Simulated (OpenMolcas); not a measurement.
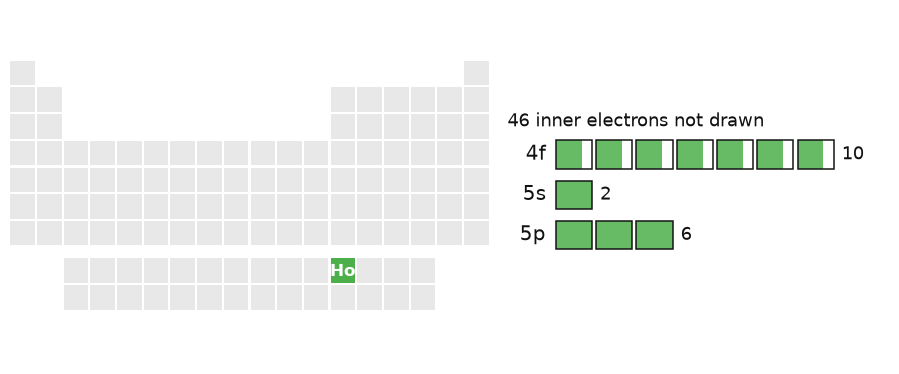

Left, the place of holmium in the periodic table; right, the outer shells of the leading configuration of the lowest level: a box for each of the 2l + 1 orbitals, shaded by the share of the shell that is filled, with the electron count at the right.

# Multiconfigurational calculation for Ho³⁺ (part 1 of 2)

Ho³⁺, among 8 point charges of −0.25 e at 2.41 Å, hexagonal bipyramid (D6h), axial distortion 1.1, whose field is part of the energies. Computed at this level: state-averaged CASSCF, active space 10 electrons in the shell 4f, basis ANO-RCC-VDZP, DKH2 scalar Hamiltonian, spin-orbit coupling by RASSI with atomic mean-field integrals (OpenMolcas).

## Input file
```
&GATEWAY
Coord
1

Ho 0.0 0.0 0.0
Basis=ANO-RCC-VDZP
Group=XYZ
NoMove
AngMom=0.0 0.0 0.0
AMFI
XField
4 Angstrom 0
2.410000 0.000000 0.000000 -0.250000
1.205000 2.087121 0.000000 -0.250000
1.205000 -2.087121 0.000000 -0.250000
0.000000 0.000000 2.651000 -0.250000
&SEWARD
&RASSCF
FileOrb=start.orb
Symmetry=1
Spin=5
nActEl=10 0 0
Inactive=15 12
Ras2=0 7
CIRoot=35 35 1
SDav=35
CIMx=300
Iter=120 100
PrWF=0.3
OrbListing=Nothing
MaxOrb=0
>>> COPY $Project.JobIph JOB001
&RASSCF
FileOrb=start.orb
Symmetry=1
Spin=3
nActEl=10 0 0
Inactive=15 12
Ras2=0 7
CIRoot=162 162 1
SDav=210
CIMx=300
Iter=120 100
PrWF=0.3
OrbListing=Nothing
MaxOrb=0
CIOnly
>>> COPY $Project.JobIph JOB002
&RASSCF
FileOrb=start.orb
Symmetry=1
Spin=1
nActEl=10 0 0
Inactive=15 12
Ras2=0 7
CIRoot=162 162 1
SDav=196
CIMx=300
Iter=120 100
PrWF=0.3
OrbListing=Nothing
MaxOrb=0
CIOnly
>>> COPY $Project.JobIph JOB003
&RASSI
NrOfJobIphs=3 30 106 31
1 2 3 4 5 6 7 8 9 10 11 12 13 14 15 16 17 18 19 20 21 22 23 24 25 26 27
28 29 30
1 2 3 4 5 6 7 8 9 10 11 12 13 14 15 16 17 18 19 20 21 22 23 24 25 26 27
28 29 30 31 32 33 34 35 36 37 38 39 40 41 42 43 44 45 46 47 48 49 50 51
52 53 54 55 56 57 58 59 60 61 62 63 64 65 66 67 68 69 70 71 72 73 74 75
76 77 78 79 80 81 82 83 84 85 86 87 88 89 90 91 92 93 94 95 96 97 98 99
100 101 102 103 104 105 106
1 2 3 4 5 6 7 8 9 10 11 12 13 14 15 16 17 18 19 20 21 22 23 24 25 26 27
28 29 30 31
IphNames
JOB001
JOB002
JOB003
EJob
SpinOrbit
DIPRint=1.0
SOCoupling=1000.0
Subsets=2
Property=9
'ANGMOM' 1 'ANGMOM' 2 'ANGMOM' 3 'MLTPL  1' 1 'MLTPL  1' 2 'MLTPL  1' 3
'AMFI' 1 'AMFI' 2 'AMFI' 3
SOProperty=3
'ANGMOM' 1 'ANGMOM' 2 'ANGMOM' 3
```

The file start.orb holds starting orbitals from an earlier step. A driver script formed the levels outside the program, from RASSI's spin-orbit matrix and the active-space energies, averaged over the components of each term or state.

Hardware: 1 thread of Arm Neoverse V2, 128 GiB of memory available, shared host.

Launched with:
```bash
OMP_NUM_THREADS=1 MOLCAS_MEM=2252 MOLCAS_PROJECT=a pymolcas a.inp > a.log  # once for each step of the input, in one work folder
```

## Output (extracts)
```
--- SEWARD ---
Basis set label: HO.ANO-RCC...7S6P4D2F1G.

      Electronic valence basis set:
      ------------------
      Associated Effective Charge  67.000000 au
      Associated Actual Charge     67.000000 au
      Nuclear Model: Point charge

      Shell  nPrim  nBasis  Cartesian Spherical Contaminant
         s      25       7        X
         p      22       6        X
         d      15       4                 X
         f      11       2                 X
         g       4       1                 X
                  Relativistic Douglas-Kroll-Hess integrals:
                    - DKH order of Hamiltonian: 2
                    - DKH order of Properties : 0
                  Atomic mean-field integrals
--- RASSCF ---
Wave function specifications:
      -----------------------------

      Number of closed shell electrons          54
      Number of electrons in active shells      10
      Max number of holes in RAS1 space          0
      Max nr of electrons in RAS3 space          0
      Number of inactive orbitals               27
      Number of active orbitals                  7
      Number of secondary orbitals              34
      Spin quantum number                      2.0
      State symmetry                             1
Orbital specifications:
      -----------------------

      Symmetry species                           1   2
                                                ag  au
      Frozen orbitals                            0   0
      Inactive orbitals                         15  12
      Active orbitals                            0   7
      RAS1 orbitals                              0   0
      RAS2 orbitals                              0   7
      RAS3 orbitals                              0   0
      Secondary orbitals                        21  13
      Deleted orbitals                           0   0
      Number of basis functions                 36  32
      Number of CSFs                            35
      Number of root(s) required                35
      Iter CI   SX   CI       RASSCF       Energy    max ROT     max BLB   max BLB  Level Ln srch  Step   QN
          iter iter root      energy       change     param      element    value   shift minimum  type update
 Nr of preliminary CI iterations:   1
      Total energies have been shifted. Add               -12000.00 au
        1   1    7    0  -604.62655233    0.00E+00   6.73E-02   19  32 2  3.17E-01*  0.00   0.00    SX    NO
        2   1    8    0  -604.66886549   -4.23E-02* -7.22E-02   18  31 2 -3.02E-01*  0.00   0.00    SX    NO
        3   1    7    0  -604.65900173    9.86E-03*  7.07E-02   16  29 2  3.27E-01*  0.00   0.00    SX    NO
        4   1    8    0  -604.66911682   -1.01E-02*  7.12E-02   16  29 2 -2.98E-01*  0.00   0.00    SX    NO
        5   1    7    0  -604.65812154    1.10E-02*  2.21E-02   16  29 2  3.30E-01*  0.00   0.49    LS   YES
        6   1    7    0  -604.75316417   -9.50E-02*  2.55E-02   16  29 2  1.27E-01*  0.00   1.64    SX   YES
        7   1    7    0  -604.75963473   -6.47E-03*  2.08E-02   16  29 2 -9.66E-02*  0.00   0.56    SX   YES
        8   1    7    0  -604.76204958   -2.41E-03* -1.84E-02   16  29 2  8.62E-02*  0.00   0.53    SX   YES
        9   1    7    0  -604.76379335   -1.74E-03*  1.66E-02   16  29 2 -7.48E-02*  0.00   0.53    SX   YES
       10   1    7    0  -604.76463060   -8.37E-04* -1.54E-02   16  29 2  7.05E-02*  0.00   0.52    SX   YES
        ...
       26   1    7    0  -604.76753563    5.85E-06* -7.57E-03   16  29 2  4.70E-02*  0.00   0.50    SX   YES
       27   1    7    0  -604.76947983   -1.94E-03*  2.23E-03   16  29 2 -1.95E-02*  0.00   0.70    QN   YES
       28   1    4    0  -604.76989126   -4.11E-04* -1.09E-05   12  25 2  7.26E-05   0.00   1.00    QN   YES
       29   1    3    0  -604.76989126   -4.48E-09  -1.35E-06   12  25 2  6.93E-06   0.00   1.12    QN   YES
      Convergence after 29 iterations
       30   1    3    0  -604.76989126   -8.19E-11  -1.35E-06   16  29 2  1.67E-07   0.00   1.12    QN   YES
      Natural orbitals and occupation numbers for root  1
      sym 2:   1.300087   1.665820   1.163174   1.783868   1.163174   1.665820   1.258057
      Natural orbitals and occupation numbers for root  2
      sym 2:   1.437785   1.533792   1.031076   1.435228   1.792675   1.562158   1.207287
      Natural orbitals and occupation numbers for root  3
      sym 2:   1.752346   1.621975   1.247530   1.610056   1.040025   1.389931   1.338138
::    RASSCF root number  1 Total energy: -12604.85114242
::    RASSCF root number  2 Total energy: -12604.85111053
::    RASSCF root number  3 Total energy: -12604.85111053
::    RASSCF root number  4 Total energy: -12604.85102527
::    RASSCF root number  5 Total energy: -12604.85102527
::    RASSCF root number  6 Total energy: -12604.85094249
::    RASSCF root number  7 Total energy: -12604.85084825
::    RASSCF root number  8 Total energy: -12604.85076547
::    RASSCF root number  9 Total energy: -12604.85076547
::    RASSCF root number 10 Total energy: -12604.85067514
::    RASSCF root number 11 Total energy: -12604.85067514
::    RASSCF root number 12 Total energy: -12604.85061354
::    RASSCF root number 13 Total energy: -12604.85061244
::    RASSCF root number 14 Total energy: -12604.77040259
::    RASSCF root number 15 Total energy: -12604.77035149
::    RASSCF root number 16 Total energy: -12604.76989763
::    RASSCF root number 17 Total energy: -12604.76982950
::    RASSCF root number 18 Total energy: -12604.76982950
::    RASSCF root number 19 Total energy: -12604.76964612
::    RASSCF root number 20 Total energy: -12604.76964612
::    RASSCF root number 21 Total energy: -12604.76959425
::    RASSCF root number 22 Total energy: -12604.72380711
::    RASSCF root number 23 Total energy: -12604.72374038
::    RASSCF root number 24 Total energy: -12604.72367049
::    RASSCF root number 25 Total energy: -12604.72367049
::    RASSCF root number 26 Total energy: -12604.72356053
::    RASSCF root number 27 Total energy: -12604.72356053
::    RASSCF root number 28 Total energy: -12604.72352236
::    RASSCF root number 29 Total energy: -12604.72352236
::    RASSCF root number 30 Total energy: -12604.72346485
--- RASSCF ---
Wave function specifications:
      -----------------------------

      Number of closed shell electrons          54
      Number of electrons in active shells      10
      Max number of holes in RAS1 space          0
      Max nr of electrons in RAS3 space          0
      Number of inactive orbitals               27
      Number of active orbitals                  7
      Number of secondary orbitals              34
      Spin quantum number                      1.0
      State symmetry                             1
Orbital specifications:
      -----------------------

      Symmetry species                           1   2
                                                ag  au
      Frozen orbitals                            0   0
      Inactive orbitals                         15  12
      Active orbitals                            0   7
      RAS1 orbitals                              0   0
      RAS2 orbitals                              0   7
      RAS3 orbitals                              0   0
      Secondary orbitals                        21  13
      Deleted orbitals                           0   0
      Number of basis functions                 36  32
      Number of CSFs                           210
      Number of root(s) required               162
      Iter CI   SX   CI       RASSCF       Energy    max ROT     max BLB   max BLB  Level Ln srch  Step   QN
          iter iter root      energy       change     param      element    value   shift minimum  type update
 Nr of preliminary CI iterations:   1
        1   1    0    0-12604.65986670    0.00E+00   0.00E+00   14  27 2 -9.95E-03*  0.00   0.00    SX    NO
      Natural orbitals and occupation numbers for root  1
      sym 2:   1.399057   1.420024   1.466334   1.431728   1.466423   1.420024   1.396411
      Natural orbitals and occupation numbers for root  2
      sym 2:   1.399057   1.420025   1.466423   1.431728   1.466334   1.420024   1.396411
      Natural orbitals and occupation numbers for root  3
      sym 2:   1.410231   1.444765   1.405585   1.488207   1.405585   1.444765   1.400862
::    RASSCF root number  1 Total energy: -12604.75449318
::    RASSCF root number  2 Total energy: -12604.75449318
::    RASSCF root number  3 Total energy: -12604.75445363
::    RASSCF root number  4 Total energy: -12604.75445327
::    RASSCF root number  5 Total energy: -12604.75442479
::    RASSCF root number  6 Total energy: -12604.75442479
::    RASSCF root number  7 Total energy: -12604.75440786
::    RASSCF root number  8 Total energy: -12604.75440786
::    RASSCF root number  9 Total energy: -12604.75440225
::    RASSCF root number 10 Total energy: -12604.75439086
::    RASSCF root number 11 Total energy: -12604.75439055
::    RASSCF root number 12 Total energy: -12604.75439055
::    RASSCF root number 13 Total energy: -12604.75438998
::    RASSCF root number 14 Total energy: -12604.75438998
::    RASSCF root number 15 Total energy: -12604.75438976
::    RASSCF root number 16 Total energy: -12604.72781471
::    RASSCF root number 17 Total energy: -12604.72777432
::    RASSCF root number 18 Total energy: -12604.72777432
::    RASSCF root number 19 Total energy: -12604.72766095
::    RASSCF root number 20 Total energy: -12604.72766095
::    RASSCF root number 21 Total energy: -12604.72751246
::    RASSCF root number 22 Total energy: -12604.72748479
::    RASSCF root number 23 Total energy: -12604.72733406
::    RASSCF root number 24 Total energy: -12604.72733406
::    RASSCF root number 25 Total energy: -12604.72722788
::    RASSCF root number 26 Total energy: -12604.72722788
::    RASSCF root number 27 Total energy: -12604.71747099
::    RASSCF root number 28 Total energy: -12604.71744091
::    RASSCF root number 29 Total energy: -12604.71744091
::    RASSCF root number 30 Total energy: -12604.71736361
--- RASSCF ---
Wave function specifications:
      -----------------------------

      Number of closed shell electrons          54
      Number of electrons in active shells      10
      Max number of holes in RAS1 space          0
      Max nr of electrons in RAS3 space          0
      Number of inactive orbitals               27
      Number of active orbitals                  7
      Number of secondary orbitals              34
      Spin quantum number                      0.0
      State symmetry                             1
Orbital specifications:
      -----------------------

      Symmetry species                           1   2
                                                ag  au
      Frozen orbitals                            0   0
      Inactive orbitals                         15  12
      Active orbitals                            0   7
      RAS1 orbitals                              0   0
      RAS2 orbitals                              0   7
      RAS3 orbitals                              0   0
      Secondary orbitals                        21  13
      Deleted orbitals                           0   0
      Number of basis functions                 36  32
      Number of CSFs                           196
      Number of root(s) required               162
      Iter CI   SX   CI       RASSCF       Energy    max ROT     max BLB   max BLB  Level Ln srch  Step   QN
          iter iter root      energy       change     param      element    value   shift minimum  type update
 Nr of preliminary CI iterations:   1
        1   1    0    0-12604.57827692    0.00E+00   0.00E+00   14  27 2 -1.73E-02*  0.00   0.00    SX    NO
      Natural orbitals and occupation numbers for root  1
      sym 2:   1.222719   1.492402   1.356392   1.863295   1.356391   1.492020   1.216781
      Natural orbitals and occupation numbers for root  2
      sym 2:   1.222719   1.492020   1.356391   1.863295   1.356392   1.492402   1.216781
      Natural orbitals and occupation numbers for root  3
      sym 2:   1.105121   1.309518   1.818778   1.327476   1.817609   1.309534   1.311964
::    RASSCF root number  1 Total energy: -12604.69591860
::    RASSCF root number  2 Total energy: -12604.69591860
::    RASSCF root number  3 Total energy: -12604.69574736
::    RASSCF root number  4 Total energy: -12604.69574736
::    RASSCF root number  5 Total energy: -12604.69560465
::    RASSCF root number  6 Total energy: -12604.69560281
::    RASSCF root number  7 Total energy: -12604.69547730
::    RASSCF root number  8 Total energy: -12604.69547730
::    RASSCF root number  9 Total energy: -12604.69536746
::    RASSCF root number 10 Total energy: -12604.69536746
::    RASSCF root number 11 Total energy: -12604.69529883
::    RASSCF root number 12 Total energy: -12604.69523331
::    RASSCF root number 13 Total energy: -12604.69518697
::    RASSCF root number 14 Total energy: -12604.69518697
::    RASSCF root number 15 Total energy: -12604.69514380
::    RASSCF root number 16 Total energy: -12604.69514380
::    RASSCF root number 17 Total energy: -12604.69512866
::    RASSCF root number 18 Total energy: -12604.67793935
::    RASSCF root number 19 Total energy: -12604.67793935
::    RASSCF root number 20 Total energy: -12604.67782401
::    RASSCF root number 21 Total energy: -12604.67777699
::    RASSCF root number 22 Total energy: -12604.67777699
::    RASSCF root number 23 Total energy: -12604.66476437
::    RASSCF root number 24 Total energy: -12604.66465888
::    RASSCF root number 25 Total energy: -12604.66465888
::    RASSCF root number 26 Total energy: -12604.66438055
::    RASSCF root number 27 Total energy: -12604.66438055
::    RASSCF root number 28 Total energy: -12604.66407121
::    RASSCF root number 29 Total energy: -12604.66404322
::    RASSCF root number 30 Total energy: -12604.66392513
```

(Continued in part 2.) Outcome of the run: converged.

Cost: the OpenMolcas run behind this needed 63 s (wall time) on one thread of Arm Neoverse V2. The machine was shared, so the time is rough.
